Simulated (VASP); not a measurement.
# NiPS3 with PBEsol + D3(BJ) + U: from relaxation to properties, part 4 of 8

What structure and properties does PBEsol + D3(BJ) + U give NiPS3, and how near are they to the measured ones? Left out of this account: 1 further run (relaxation: it shows nothing beyond the runs told). The start is a computed cell from the Materials Project.

VASP 6.6.1; PBEsol with D3(BJ), DFT+U (Ni d 4 eV), spin-polarised from a ferromagnetic start; plane waves and PAW (Ni, P, S).

Still holding for the runs below: The magnetic state follows from one typed start and may not be the lowest. Experiment finds antiferromagnetic order in this phase (below 156 K, arxiv:2004.05403), so this ferromagnetic run describes another state. The valence top and the conduction bottom belong to opposite spins.

So far, gap on the k-mesh (eV): step 2 (relaxing cell and atoms (PBEsol + D3(BJ) + U)) 0.676; step 3 (second relaxation) 0.673.

## (4) Single point with fields (PBEsol + D3(BJ) + U)

The relaxed cell gets a fresh self-consistent run, on a basis set for its own volume, to fix the density and to check the remaining stress.

INCAR reads:

```
SYSTEM = NiPS3
PREC = Accurate
ENCUT = 400
EDIFF = 1E-06
NELM = 100
ISMEAR = 0
SIGMA = 0.05
LREAL = .FALSE.
ALGO = Normal
GGA = PS
IVDW = 12
NBANDS = 48
ISPIN = 2
MAGMOM = 1 1 0 0 0 0 0 0 0 0
LDAU = .TRUE.
LDAUTYPE = 2
LDAUL = 2 -1 -1
LDAUU = 4 0 0
LDAUJ = 0 0 0
LDAUPRINT = 1
LASPH = .TRUE.
LMAXMIX = 4
LORBIT = 11
LWAVE = .FALSE.
LCHARG = .TRUE.
ISIF = 2
LELF = .TRUE.
LVHAR = .TRUE.
```

POSCAR reads:

```
NiPS3
1.0
    2.8453685117     -4.9274063085     -0.0028775339
    2.8453685117      4.9274063085     -0.0028775339
   -1.8902062692      0.0000000000      6.0093561760
Ni P S
2 2 6
Direct
    0.3329366591      0.6670633409      0.0000000000
    0.6670633409      0.3329366591      0.0000000000
    0.0613380312      0.0613380312      0.1794464306
    0.9386619688      0.9386619688      0.8205535694
    0.0846527377      0.4343018922      0.2524713708
    0.5656981078      0.9153472623      0.7475286292
    0.2642063195      0.2642063195      0.7472822922
    0.7357936805      0.7357936805      0.2527177078
    0.4343018922      0.0846527377      0.2524713708
    0.9153472623      0.5656981078      0.7475286292
```

KPOINTS reads:

```
Automatic mesh
0
Gamma
5 5 4
0 0 0
```

PAW data sets: Ni, P and S (PBE family, release 64).

Command:

```
$ mpirun -np 8 vasp_std
```

What it wrote:

```text
[banner, memory and clock lines left out]
running    8 mpi-ranks, on    1 nodes
 distrk:  each k-point on    8 cores,    1 groups
 distr:  one band on    1 cores,    8 groups

 POSCAR found type information on POSCAR NiP S
 POSCAR found :  3 types and      10 ions
 [... a notice as in an earlier step ...]

 [... a notice as in an earlier step ...]

 LDA part: xc-table for (Slater+PW92), standard interpolation
 POSCAR, INCAR and KPOINTS ok, starting setup
 FFT: planning ... GRIDC
 FFT: planning ... GRID_SOFT
 FFT: planning ... GRID
 WAVECAR not read
 entering main loop
       N       E                     dE             d eps       ncg     rms          rms(c)
DAV:   1     0.444942849510E+03    0.44494E+03   -0.23724E+04  6336   0.110E+03
DAV:   2     0.570677083120E+01   -0.43924E+03   -0.41088E+03  6728   0.279E+02
DAV:   3    -0.473638894520E+02   -0.53071E+02   -0.51039E+02  7832   0.108E+02
DAV:   4    -0.492861044130E+02   -0.19222E+01   -0.19087E+01  7760   0.220E+01
DAV:   5    -0.493476313122E+02   -0.61527E-01   -0.61491E-01  8272   0.397E+00    0.303E+01
DAV:   6    -0.500407985524E+02   -0.69317E+00   -0.25961E+01  7992   0.780E+01    0.259E+01
DAV:   7    -0.488087273680E+02    0.12321E+01   -0.10140E+01  7760   0.616E+01    0.140E+01
DAV:   8    -0.494013496775E+02   -0.59262E+00   -0.16489E+00  9616   0.842E+00    0.654E+00
DAV:   9    -0.491410062038E+02    0.26034E+00   -0.62611E-01  8184   0.173E+01    0.156E+00
DAV:  10    -0.491723841307E+02   -0.31378E-01   -0.32979E-01  8784   0.357E+00    0.976E-01
DAV:  11    -0.491699193259E+02    0.24648E-02   -0.38442E-02  8936   0.252E+00    0.507E-01
DAV:  12    -0.491705343866E+02   -0.61506E-03   -0.52828E-03  8896   0.727E-01    0.235E-01
DAV:  13    -0.491708972990E+02   -0.36291E-03   -0.59084E-04  9616   0.257E-01    0.113E-01
DAV:  14    -0.491710483713E+02   -0.15107E-03   -0.27628E-04  8872   0.100E-01    0.638E-02
DAV:  15    -0.491710882502E+02   -0.39879E-04   -0.50343E-05  9192   0.144E-01    0.182E-02
DAV:  16    -0.491710943474E+02   -0.60972E-05   -0.34457E-05  7880   0.322E-02    0.107E-02
DAV:  17    -0.491710952115E+02   -0.86407E-06   -0.13027E-06  5360   0.821E-03
   1 F= -.52088505E+02 E0= -.52088505E+02  d E =-.511640E-15  mag=     3.9999
```

Run time: 42 s. Hardware: 8 MPI ranks of Intel Xeon 6975P-C (Granite Rapids), shared host; peak memory 1.5 GiB; 5.4 min of CPU time.

OUTCAR, selected parts (step 4):

```text
  LATTYP: Found a base centered monoclinic cell.
 ALAT       =     5.6907399335
 B/A-ratio  =     1.7317278126
 C/A-ratio  =     1.1069952932
 COS(beta)  =    -0.3010152818

The static configuration has the point symmetry C_2h.

 Found     33 irreducible k-points:

   ENCUT  =  400.0 eV  29.40 Ry    5.42 a.u.   9.28  9.28 10.27*2*pi/ulx,y,z

   NELECT =      66.0000    total number of electrons

atom =   1  type =  1  l = 2

 onsite density matrix

spin component  1

  0.9648  0.0217  0.0000  0.0000 -0.0000
  0.0217  0.9869 -0.0000  0.0000  0.0000
  0.0000 -0.0000  0.9591 -0.0000 -0.0001
  0.0000  0.0000 -0.0000  0.9871 -0.0217
 -0.0000  0.0000 -0.0001 -0.0217  0.9648

spin component  2

  0.7620 -0.2825 -0.0000 -0.0000  0.0000
 -0.2825  0.4991  0.0000 -0.0000 -0.0000
 -0.0000  0.0000  0.9520 -0.0005  0.0002
 -0.0000 -0.0000 -0.0005  0.5038  0.2797
  0.0000 -0.0000  0.0002  0.2797  0.7638

 occupancies and eigenvectors

  o =  0.3190  v =  0.0000  0.0000  0.0000  0.0000  0.0000  0.5376  0.8432  0.0000  0.0000 -0.0000      0.0000  0.0000  0.0000  0.0000  0.0000  0.0000  0.0000  0.0000  0.0000  0.0000
  o =  0.3254  v =  0.0000  0.0000  0.0000  0.0000  0.0000  0.0000  0.0000 -0.0008 -0.8430  0.5379      0.0000  0.0000  0.0000  0.0000  0.0000  0.0000  0.0000  0.0000  0.0000  0.0000
  o =  0.9422  v =  0.0000  0.0000  0.0000  0.0000  0.0000 -0.8432  0.5376  0.0000  0.0000 -0.0000      0.0000  0.0000  0.0000  0.0000  0.0000  0.0000  0.0000  0.0000  0.0000  0.0000
  o =  0.9423  v =  0.0000  0.0000  0.0000  0.0000  0.0000  0.0000  0.0000  0.0094  0.5378  0.8430      0.0000  0.0000  0.0000  0.0000  0.0000  0.0000  0.0000  0.0000  0.0000  0.0000
  o =  0.9515  v = -0.8526  0.5226  0.0000  0.0000 -0.0000  0.0000  0.0000  0.0000  0.0000  0.0000      0.0000  0.0000  0.0000  0.0000  0.0000  0.0000  0.0000  0.0000  0.0000  0.0000
  o =  0.9516  v =  0.0000  0.0000  0.0095  0.5204  0.8539  0.0000  0.0000  0.0000  0.0000  0.0000      0.0000  0.0000  0.0000  0.0000  0.0000  0.0000  0.0000  0.0000  0.0000  0.0000
  o =  0.9520  v =  0.0000  0.0000  0.0000  0.0000  0.0000  0.0000  0.0000 -1.0000  0.0057  0.0075      0.0000  0.0000  0.0000  0.0000  0.0000  0.0000  0.0000  0.0000  0.0000  0.0000
  o =  0.9591  v =  0.0000  0.0000 -1.0000  0.0047  0.0083  0.0000  0.0000  0.0000  0.0000  0.0000      0.0000  0.0000  0.0000  0.0000  0.0000  0.0000  0.0000  0.0000  0.0000  0.0000
  o =  1.0002  v = -0.5226 -0.8526 -0.0000 -0.0000  0.0000  0.0000  0.0000  0.0000  0.0000  0.0000      0.0000  0.0000  0.0000  0.0000  0.0000  0.0000  0.0000  0.0000  0.0000  0.0000
  o =  1.0004  v =  0.0000 -0.0000 -0.0003  0.8539 -0.5204  0.0000  0.0000  0.0000  0.0000  0.0000      0.0000  0.0000  0.0000  0.0000  0.0000  0.0000  0.0000  0.0000  0.0000  0.0000

atom =   2  type =  1  l = 2

 onsite density matrix

spin component  1

spin component  2

 occupancies and eigenvectors

 E-fermi :   6.4854

 spin component 1
 k-point     1 :       0.0000    0.0000    0.0000
  band No.  band energies     occupation
    ...
     31       4.8452      1.00000
     32       5.1207      1.00000
     33       5.2506      1.00000
     34       5.8838      1.00000
     35       5.9503      1.00000
     36       8.7634      0.00000
     37       8.9968      0.00000
     38       9.2451      0.00000
     39       9.5426      0.00000
     40      10.1497      0.00000
    ...

 k-point     2 :       0.2000   -0.0000    0.0000
  band No.  band energies     occupation
    ...
     31       4.7190      1.00000
     32       5.1326      1.00000
     33       5.1699      1.00000
     34       5.3817      1.00000
     35       5.7270      1.00000
     36       9.0472      0.00000
     37       9.1822      0.00000
     38       9.5969      0.00000
     39       9.6574      0.00000
     40      10.0984      0.00000
    ...

 k-point     3 :       0.4000   -0.0000    0.0000
  band No.  band energies     occupation
    ...
     31       4.6467      1.00000
     32       4.9232      1.00000
     33       5.2953      1.00000
     34       5.5533      1.00000
     35       5.7908      1.00000
     36       8.7749      0.00000
     37       8.9342      0.00000
     38       9.3429      0.00000
     39       9.8145      0.00000
     40      10.1409      0.00000
    ...

 k-point     4 :       0.2000    0.2000    0.0000
  band No.  band energies     occupation
    ...
     31       4.5330      1.00000
     32       5.0168      1.00000
     33       5.3453      1.00000
     34       5.4276      1.00000
     35       5.7006      1.00000
     36       8.5862      0.00000
     37       8.8664      0.00000
     38       9.5128      0.00000
     39       9.8212      0.00000
     40      10.1874      0.00000
    ...

 Edisp (eV)   -2.91741

  Total      -0.00859    -0.00745    -0.01162     0.00000     0.00000    -0.00273
  in kB      -0.08173    -0.07085    -0.11050     0.00000     0.00000    -0.02598
  external pressure =       -0.09 kB  Pullay stress =        0.00 kB

  energy-cutoff  :      400.00
  volume of cell :      168.45
      direct lattice vectors                 reciprocal lattice vectors
     2.845368512 -4.927406309 -0.002877534     0.175780079 -0.101473264  0.055290550
     2.845368512  4.927406309 -0.002877534     0.175780079  0.101473264  0.055290550
    -1.890206269  0.000000000  6.009356176     0.000168342  0.000000000  0.166460128

 POSITION                                       TOTAL-FORCE (eV/Angst)
 -----------------------------------------------------------------------------------
      2.84537      1.64638     -0.00288        -0.000000      0.000292      0.000000
      2.84537     -1.64638     -0.00288        -0.000000     -0.000292      0.000000
      0.00987      0.00000      1.07800         0.001909      0.000000     -0.005521
      3.79066      0.00000      4.92560        -0.001909      0.000000      0.005521
      0.99939      1.72286      1.51570         0.001954     -0.001458      0.002873
      2.80114      1.72286      4.48790        -0.001954     -0.001458     -0.002873
      0.09101      0.00000      4.48916        -0.005126      0.000000     -0.003104
      3.70952      0.00000      1.51444         0.005126      0.000000      0.003104
      0.99939     -1.72286      1.51570         0.001954      0.001458      0.002873
      2.80114     -1.72286      4.48790        -0.001954      0.001458     -0.002873
 -----------------------------------------------------------------------------------
    total drift:                               -0.000000      0.000000      0.000000

  FREE ENERGIE OF THE ION-ELECTRON SYSTEM (eV)
  ---------------------------------------------------
  free  energy   TOTEN  =       -52.0885050316 eV

  energy  without entropy=      -52.0885050316  energy(sigma->0) =      -52.08850503

 total charge
# of ion       s       p       d       tot
------------------------------------------
    1        0.389   0.458   8.317   9.164
    2        0.389   0.458   8.317   9.164
    3        0.994   1.445   0.000   2.439
    4        0.994   1.445   0.000   2.439
    5        1.357   2.341   0.000   3.698
    6        1.357   2.341   0.000   3.698
    7        1.354   2.345   0.000   3.699
    8        1.354   2.345   0.000   3.699
    9        1.357   2.341   0.000   3.698
   10        1.357   2.341   0.000   3.698
--------------------------------------------------
tot         10.901  17.861  16.634  45.396

[... 4 parts as in an earlier step ...]

[... 11 further parts left out ...]
```

With spin, VASP writes an ELF for each channel.

This step gave:

| Property | Result |
| --- | --- |
| SCF cycles | 17 |
| free energy (TOTEN) | -52.0885 eV |
| pressure | -0.008769 GPa |
| moment of the cell, from the last line of the log | 4.000 μB |
| least direct gap on the k-mesh, within one spin | 1.801 eV |
| gap on the k-mesh | 0.6726 eV |

Valence electrons inside each PAW sphere by angular momentum. Sphere charges, by row:

| atom | s (e) | p (e) | d (e) | tot (e) |
| --- | --- | --- | --- | --- |
| Ni1 | 0.389 | 0.458 | 8.317 | 9.164 |
| Ni2 | 0.389 | 0.458 | 8.317 | 9.164 |
| P3 | 0.994 | 1.445 | 0 | 2.439 |
| P4 | 0.994 | 1.445 | 0 | 2.439 |
| S5 | 1.357 | 2.341 | 0 | 3.698 |
| S6 | 1.357 | 2.341 | 0 | 3.698 |
| S7 | 1.354 | 2.345 | 0 | 3.699 |
| S8 | 1.354 | 2.345 | 0 | 3.699 |
| S9 | 1.357 | 2.341 | 0 | 3.698 |
| S10 | 1.357 | 2.341 | 0 | 3.698 |

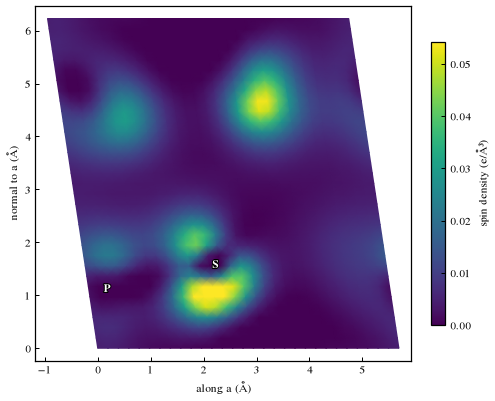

Spin density in the ac plane of the cell as run, not the conventional one, at fractional y = 0.061, with atoms of P and S within 0.2 Å of it.

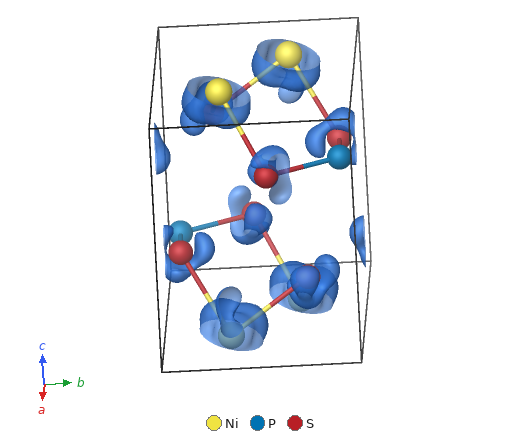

Surface of spin density = 0.047 e/Å³, which holds about 70 % of the integral of its size. Drawn on the cell as run, not the conventional one.

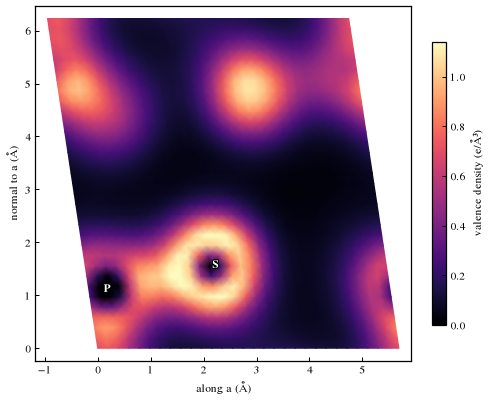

Valence density in the ac plane of the cell as run, not the conventional one, at fractional y = 0.061, with atoms of P and S within 0.2 Å of it. It is the smooth field of the valence electrons, not physical close to the nuclei.

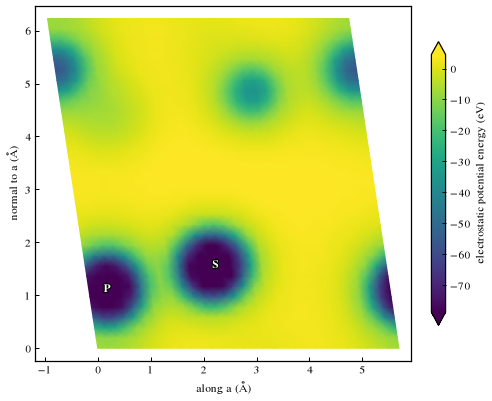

Electrostatic potential energy in the ac plane of the cell as run, not the conventional one, at fractional y = 0.061, with atoms of P and S within 0.2 Å of it. With pseudopotentials it is smooth inside the atoms' cores, unlike the true potential.

In this run the pressure is -0.01 GPa, small enough to go on.

(Part 4 of 8 ends here.)

[Lines on the potential files, build, host, timing and source positions are cut from VASP's logs without a mark.]

[Logs are printed without paths, hosts, clocks, repeated set-up lines and the standing remarks that a program may print on its own settings, such as how far it seeks lower states.]

[Hosts, paths, dates, database ids (printed as entryN), source tags and the programs' standing remarks are cut or masked in the printed files.]

[A measured line is paired with the nearest computed mode of its activity, which favours agreement.]

[In band tables of VASP the shares of atoms and orbitals are scaled to a sum of 1 inside the atoms' spheres.]
